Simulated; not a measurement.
# The crystal structure of Rb₂MoO₄

Rb₂MoO₄ (space group C2/m, No. 12), a = 12.502 Å, b = 6.035 Å, c = 7.628 Å and β = 115.4°. Cell and atoms were relaxed with LDA.

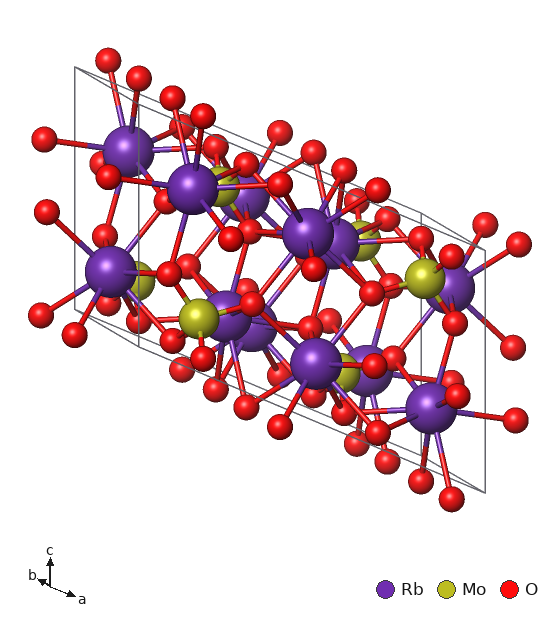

The frame is the conventional cell. Atoms beyond the cell are drawn where they complete the neighbours of those inside.

Each Rb has eight O neighbours, 2.73–3.18 Å away. Each Mo has four O neighbours, 1.76–1.77 Å away, at the corners of a tetrahedron. No two MoO₄ tetrahedra have an atom in common. Each O is bound to one Mo and four Rb. Taken together, the bonds run through the whole crystal in three dimensions.

The conventional cell holds 4 formula units in 519.8 Å³, which makes a density of 4.23 g/cm³. The run says nothing on whether this crystal structure is the stable one.

The run (cell relaxation, LDA, Rb2MoO4, 14 atoms, k-mesh 5×5×4, cutoff 420 eV) took 2.9 min on 1 thread of Intel Xeon 6975P-C (Granite Rapids), shared host.
